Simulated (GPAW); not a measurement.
# A GW chain in GPAW: Ca3BiN (Pm-3m), part 2 of 2

Wanted: ground state, empty states, screening and self-energy for Ca3BiN (Pm-3m).

GPAW 26.7.0; LDA and many-body steps on it, plane waves. Known limits of the many-body steps: not at the basis limit; no spin-orbit coupling; coarse k mesh.

So far. Step 2 (Ground state): The gap is direct, at Γ. Step 3 (Empty states on the mesh, 2×2×2 mesh, 403 bands): On this mesh the gap is 0.367 eV.

**4. Screening and self-energy, 2×2×2 mesh, 182 bands, screening to 78 eV**

Now the one-shot GW correction: screening in the RPA, then the self-energy of the levels asked for.

This step: G0W0 on LDA, plane waves, PAW.

The input, run.py:

```python
import json
import numpy as np
from gpaw.mpi import world
from gpaw.response.g0w0 import G0W0

gw = G0W0('full.gpw',
    filename='gw',
    kpts=[0],
    bands=(23, 27),
    ecut=78,
    nbands=182,
    integrate_gamma='WS',
    ppa=True)
gw.calculate()
res = {mode: {k: v for k, v in r.items() if k != 'sigma_eskwn'}
       for mode, r in gw.all_results.items()}

if world.rank == 0:
    with open('result.json', 'w') as f:
        json.dump(res, f, default=lambda x: x.tolist())
```

Run with:

```bash
> mpirun -n 4 gpaw python run.py
```

Numbers of over 12 decimals in the logs are rounded to 6 here.

The program printed:

```text
Using integrator: PointIntegrator
FrequencyGridDescriptor(from 0.000+0.000j to 0.000+27.211j eV, 2 points)
Nonperiodic BCs:  [False False False]
Using integrator: PointIntegrator
FrequencyGridDescriptor(from 0.000+0.000j to 0.000+27.211j eV, 2 points)
Nonperiodic BCs:  [False False False]
  ___  _ _ _
 |   || | | |
 | | || | | |
 |__ ||_____|
 |___|

BZ k-points: Symmetries present (total): 48

  [... matrices ...]
8 k-points: 2 x 2 x 2 Monkhorst-Pack grid + [1/4,1/4,1/4]
4 k-points in the irreducible part of the Brillouin zone
       k-points in crystal coordinates                weights
   0:     0.00000000    0.00000000    0.00000000          1/8
   1:     0.50000000    0.00000000    0.00000000          3/8
   2:     0.50000000    0.50000000    0.00000000          3/8
   3:     0.50000000    0.50000000    0.50000000          1/8

Distributing spins, k-points and bands (1 x 1 x 4) over 4 processes
Number of blocks: 1

Quasi particle states:
k-points (IBZ indices): [0]
Band range: (23, 27)
  [... matrices ...]
Computational parameters:
Plane wave cut-off: 78 eV
Number of bands: 182
Coulomb cutoff: None
Broadening: 0.1 eV

fxc modes: GW
Kernel: RPA
Using Godby-Needs plasmon-pole approximation:
  Fitting energy: i*E0, E0 = 1.000 Hartree
Summing all q:

Calculating screened Coulomb potential
No Coulomb truncation
FrequencyGridDescriptor(from 0.000+0.000j to 0.000+27.211j eV, 2 points)
Removing empty qpoint cache files...

Calculating chi0 body with:
    Ground state adapter containing:
    Number of spins: 1
    Number of kpoints: 8
    Number of irreducible kpoints: 4
    Number of completely occupied states: 25
    Number of partially occupied states: 25
    Occupied states memory: 8.3740234375 M / cpu

    Linear response parametrization:
    q_c: [0.0, 0.0, 0.0]
    Number of frequency points: 2
    Planewave cutoff: 78.0
    Number of bands: 182
    Number of planewaves: 179
    Broadening (eta): 1e-06
    comm.size: 4
    kncomm.size: 4
    blockcomm.size: 1

    Memory estimate of potentially large arrays:
        chi0_wGG: 0.977814 M / cpu
Integrating chi0 body.

Symmetries of q_c:
    Direct symmetries (Uq -> q): 48
    Indirect symmetries (TUq -> q): 0
In total 48 allowed symmetries.

  [... matrices ...]
4 groups of equivalent kpoints. 50.0% reduction.

Integral kind: response function
Integrating chi0 head and wings.

Symmetries of q_c:
    Direct symmetries (Uq -> q): 48
    Indirect symmetries (TUq -> q): 0
In total 48 allowed symmetries.

  [... matrices ...]
4 groups of equivalent kpoints. 50.0% reduction.

Integral kind: response function wings

Calculating chi0 body with:
    Ground state adapter containing:
    Number of spins: 1
    Number of kpoints: 8
    Number of irreducible kpoints: 4
    Number of completely occupied states: 25
    Number of partially occupied states: 25
    Occupied states memory: 8.3740234375 M / cpu

    Linear response parametrization:
[... the further q-points ...]

Results:
f:      Occupation numbers
eps:     KS-eigenvalues [eV]
vxc:     KS vxc [eV]
exx:     Exact exchange [eV]
sigma:   Self-energies [eV]
dsigma:  Self-energy derivatives
Z:       Renormalization factors
qp:      QP-energies [eV]

k-point 0 (0): (0.000, 0.000, 0.000)                GW
band       f     eps     vxc     exx   sigma  dsigma       Z      qp
                                                                   GW
  23   1.000   5.940 -15.025 -17.144   2.188  -0.288   0.776   5.993
  24   1.000   5.940 -15.025 -17.144   2.188  -0.288   0.776   5.993
  25   0.000   6.306 -10.936  -5.671  -4.318  -0.249   0.801   7.064
  26   0.000   6.306 -10.936  -5.671  -4.318  -0.249   0.801   7.064
```

Wall time 23 s (4 MPI ranks of Intel Xeon Platinum 8175M at 2.50GHz (Skylake/Cascade Lake), shared host); peak memory 1.8 GiB; 93 s of CPU time.

This step gave:

| Property | Result |
| --- | --- |
| G0W0 gap on the points computed | 1.071 eV |
| least direct G0W0 gap on the computed points | 1.071 eV |
| Z at the valence top | 0.7763 |
| Z at the conduction bottom | 0.8006 |
| starting gap on the mesh | 0.3666 eV |
| k of the valence top | 0, 0, 0 |
| k of the conduction bottom | 0, 0, 0 |

The gap on the mesh goes from 0.37 eV to 1.07 eV, a correction of +0.70 eV.

Limits: finite bands, cutoff and mesh; model gap, bands may invert with spin-orbit coupling; no spin-orbit coupling; coarse k mesh. v1 is the top filled band, c1 the lowest empty one. Levels before and after the correction, in eV, zero at the valence-band top of each column:

|  | conduction bottom | valence top |
| --- | --- | --- |
| Kohn-Sham | 0.37 | 0.00 |
| G0W0 | 1.07 | 0.00 |

|  | level | energy (eV) |
| --- | --- | --- |
| Kohn-Sham | Γ v2-v1 | 0.000 |
| Kohn-Sham | Γ c1-c2 | 0.367 |
| G0W0 | Γ v2-v1 | 0.000 |
| G0W0 | Γ c1-c2 | 1.071 |

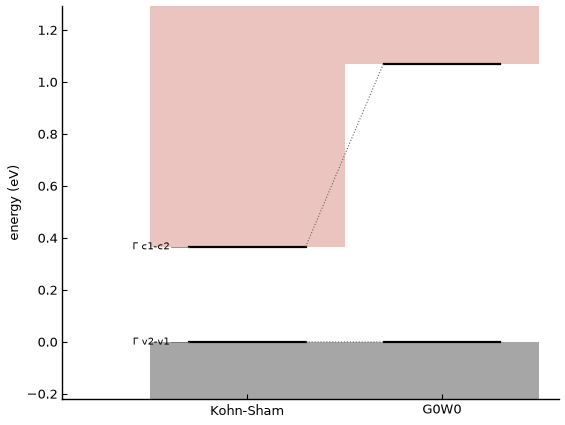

Levels before and after the correction. Shaded: valence and conduction bands.

**5. Where the time went**

Times are wall times on 4 MPI ranks of Intel Xeon Platinum 8175M at 2.50GHz (Skylake/Cascade Lake), shared host, good to a factor of about two.

| step | time | share | memory (GiB) |
| --- | --- | --- | --- |
| ground state | 33 s | 29 % | 0.83 |
| empty states on the mesh | 56 s | 50 % | 4.6 |
| screening and self-energy | 23 s | 21 % | 1.8 |

**6. Summary of results**

```yaml
lda_gap: 0.37 eV, direct
g0w0_gap_on_the_mesh: 1.07 eV
gw_settings: 2×2×2 mesh, 182 bands, screening to 78 eV, Godby-Needs plasmon pole
known_limits: not at the basis limit; no spin-orbit coupling; coarse k mesh
```

What this shows: G0W0 moves the gap on the mesh from 0.37 eV to 1.07 eV (+0.70 eV), with Z of 0.78 and 0.80 at the edges. Only 1 of the mesh's irreducible points was corrected, so a valley elsewhere could overtake. The dearest step here is «empty states on the mesh». Bands and cutoff are finite, so the gap is not at the basis limit. The miss can reach some tenths of an eV and take either sign; the mesh is an error of its own. These stock PAW sets were not made for GW. In the G0W0 run levels were corrected at 1 k point alone, so a gap called «on the mesh» is the least over those, and an edge elsewhere would be missed. The 2×2×2 mesh is coarse for this cell, which bears on the long-range parts of exchange and screening. Where an edge is built on 6p states of lead, bismuth or thallium, scalar-relativistic gaps usually stand too wide, by a few tenths to over one eV. The many-body steps are scalar-relativistic: spin-orbit coupling is not in them.

[Paths, hosts, dates, memory and timing lines, banners, echoed tables and standing remarks are left out of the program output.]

[Logs are printed without paths, hosts, clocks, repeated set-up lines and the standing remarks that a program may print on its own settings, such as how far it seeks lower states.]

[Runs of the session that timed out or met a known fault of the program may be left out.]

[Hosts, paths, dates, database ids (printed as entryN), source tags and the programs' standing remarks are cut or masked in the printed files.]
